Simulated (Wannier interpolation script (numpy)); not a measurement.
# Spin Hall conductivity of YTl by two programs

YTl, cubic, space group Pm3̄m (No. 221), with a = 3.751 Å. The same cell went through two programs with PBE and spin–orbit coupling: the unnamed code with PAW potentials and a cutoff of 420 eV, Quantum ESPRESSO with norm-conserving potentials and 830 eV. Both sets of Wannier functions (4 × 4 × 4 k-points) were summed by one script, so the plot compares the states and their Wannier functions, not the sum. The component σ^z_xy gives the flow along x of spin along z when the field points along y; the unit is (ħ/e) S/cm, and numbers given in ħ/2e are twice as large.

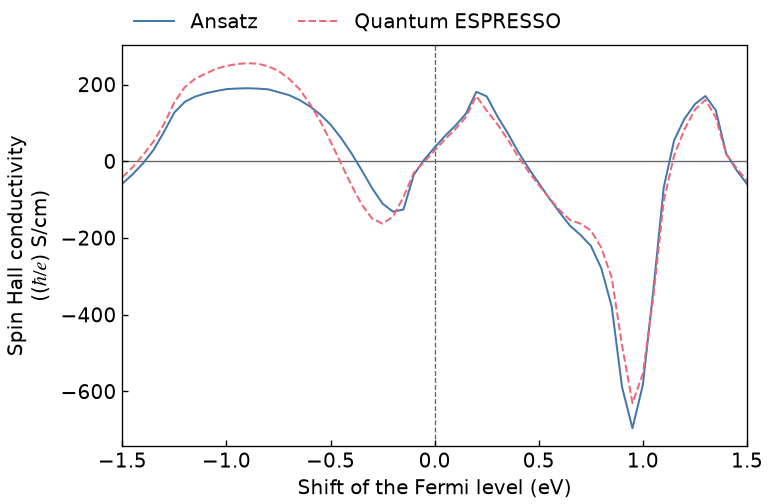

At the Fermi level the spin Hall conductivity σ^z_xy is 36 with the unnamed code and 28 (ħ/e) S/cm with Quantum ESPRESSO. Over the range shown the curves lie at most 109 (ħ/e) S/cm apart, at +0.90 eV, or 16 % of the largest value. This is the intrinsic part alone; skew scattering and side jump are left out. Whether YTl has this structure at room temperature isn't tested here.

Values given without a source come from calculations.

Wall times in the study that this comes from, which may hold more runs than are used here (PBE, spin-orbit, YTl, 2 atoms), on shared hosts:

| program | run | k-mesh | cutoff | hardware | wall time |
| --- | --- | --- | --- | --- | --- |
| Wannier interpolation script | sums over meshes up to 84×84×84 | 4×4×4 | 420 eV | 2 threads of Arm Neoverse V2 | 31 s |
| Quantum ESPRESSO's pw.x | SCF | 6×6×6 | 829.9 eV | 2 MPI ranks of Arm Neoverse V2 | 29 s |
| Quantum ESPRESSO's pw.x | states at fixed density | 4×4×4 | 829.9 eV | 2 MPI ranks of Arm Neoverse V2 | 2.5 min |
| Wannier interpolation script | sums over meshes up to 84×84×84 | 4×4×4 | 829.9 eV | 2 threads of Arm Neoverse V2 | 28 s |

Each time is that of one step. Some steps read the files of earlier runs, which need not all be listed here.
